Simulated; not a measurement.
## NbRu3C (Pm-3m): heat capacity C_V against temperature, fitted and tested on a withheld row

System: NbRu3C (Pm-3m), 1 Nb, 3 Ru and 1 C in the cell. Cell as run: a = 4.009, b = 4.009, c = 4.009 Å, angles 90.0, 90.0, 90.0°, 5 atoms. From the study “Lattice dynamics of NbRu3C (Pm-3m)”.

Method: DFT PBEsol, scalar-relativistic, plane waves, PAW; PAW set soft_1. Settings shared by all rows: cutoff 420 eV, 12×12×12 k-mesh, 2×2×2 q-mesh, Methfessel-Paxton occupations, smearing width 0.2 eV, PAW set soft 1. The q mesh stands for a supercell only 8.0 Å across, so branches between the solved wavevectors are rough. The phonon runs are without spin polarisation, although the cell has an odd electron count. These are harmonic frequencies at zero temperature: anharmonic shifts, linewidths and thermal expansion are left out.

Harmonic thermodynamic functions per atom, from the density of states. Interpolated from a 2×2×2 q mesh, rough between the solved points.

The table, with one value held back:

| temperature (K) | heat capacity C_V (J/mol-atom/K) |
| --- | --- |
| 0 | 0.00 |
| 50 | 7.29 |
| 100 | 14.44 |
| 200 | 19.27 |
| 300 | 21.50 |
| 400 | 22.71 |
| 500 | ? |
| 600 | 23.83 |
| 700 | 24.10 |
| 800 | 24.29 |
| 900 | 24.42 |
| 1000 | 24.51 |

**Question.** What heat capacity C_V should the row at temperature = 500 K hold? Fit a suitable law to the other rows.

**Law.** At high temperature the harmonic heat capacity approaches 3R as C_V = 3R (1 − Θ²/20T² + b/T⁴), a parabola in 1/T², with Θ the second-moment Debye temperature. Only rows above 0.85 × 3R are used. In symbols, C_V = c0 + c1 w + c2 w², w = 10⁴/T², with heat capacity C_V in J/mol-atom/K.

**Fit.** Least squares on 7 rows gives c0 = 24.9094, c1 = -41.2317 and c2 = 95.0344.

| temperature (K) | w | computed | fit | computed − fit |
| --- | --- | --- | --- | --- |
| 300 | 0.11111 | 21.50 | 21.501 | -0.001 |
| 400 | 0.0625 | 22.71 | 22.704 | 0.006 |
| 600 | 0.027778 | 23.83 | 23.837 | -0.007 |
| 700 | 0.020408 | 24.10 | 24.108 | -0.008 |
| 800 | 0.015625 | 24.29 | 24.288 | 0.002 |
| 900 | 0.012346 | 24.42 | 24.415 | 0.005 |
| 1000 | 0.01 | 24.51 | 24.507 | 0.003 |

The intercept, 24.91, stands against 3R = 24.94 J/(mol K). From the linear term, Θ = √(−20 × 10⁴ c1 / c0) = 575 K.

**Prediction.** At temperature = 500 K, w = 0.04, so the law predicts 23.412 J/mol-atom/K. The computed value is 23.40 J/mol-atom/K, 0.012 below the prediction (0.1 % of it). The row lies between fitted rows, so this is an interpolation. The miss is 2.3 times the rms residual of the fit, 0.005.

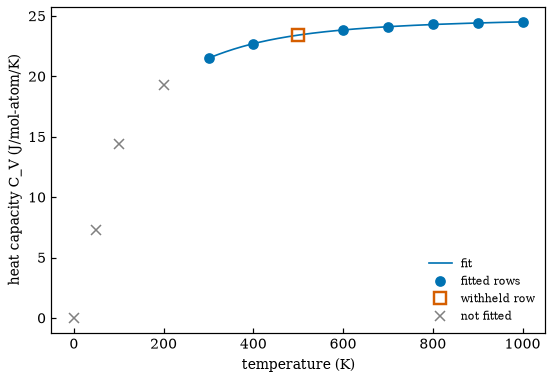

The rows, the fitted law and the withheld row.

Cost of the run (DFPT phonons, PBEsol, NbRu3C, 5 atoms, k-mesh 12×12×12, cutoff 420 eV, q-mesh 2×2×2): 11 min of wall time on 4 threads of Arm Neoverse V1, shared host.

[Hosts, paths, dates, database ids (printed as entryN), source tags and the programs' standing remarks are cut or masked in the printed files.]
